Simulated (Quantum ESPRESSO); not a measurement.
# Phonons of AlN

AlN in the cubic space group F4̄3m, with a = 4.406 Å. The plot shows phonons computed with PBE in Quantum ESPRESSO by density-functional perturbation theory on 4 × 4 × 4 wavevectors (a plane-wave cutoff of 612 eV and 8 × 8 × 8 k-points), at the computed lattice constants. Acoustic and optical branches have colours of their own. The density of states is smoothed a little.

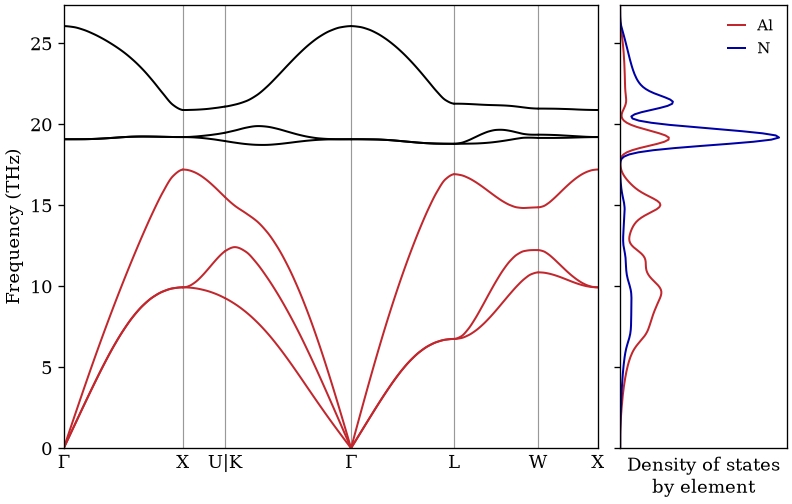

**Which of the acoustic branches coincide along a line from Γ?** Along Γ–X, for example, the two lowest branches coincide: they are the transverse acoustic pair, which reaches 9.93 THz at X.

**How many atoms does the primitive cell hold, judging by the number of branches?** Two: there are 6 branches, three for each atom.

**What is the highest frequency on the path, in THz and in meV?** 26.06 THz, which is 107.8 meV.

**What is the widest gap in the spectrum on these lines?** It runs from 17.21 to 18.73 THz, with three branches below it.

This is not the usual form of AlN, which has the space group P6₃mc.

Measured cost of this study's runs, whether or not they are used above (PBE, AlN, 2 atoms, k-mesh 8×8×8, cutoff 45 Ry), on shared hosts:

| program | run | q-mesh | hardware | wall time |
| --- | --- | --- | --- | --- |
| Quantum ESPRESSO's pw.x | SCF | – | 2 MPI ranks of Intel Xeon Platinum 8488C (Sapphire Rapids) | 2.5 s |
| Quantum ESPRESSO's ph.x | phonons by linear response | 4×4×4 | 2 MPI ranks of Intel Xeon Platinum 8488C (Sapphire Rapids) | 4.7 min |
| Quantum ESPRESSO's matdyn.x | phonon dispersion | 4×4×4 | 1 thread of Intel Xeon Platinum 8488C (Sapphire Rapids) | 0.63 s |

Each time is that of one step. Some steps read the files of earlier runs, which need not all be listed here.

[This study's Quantum ESPRESSO runs used version 7.5.]
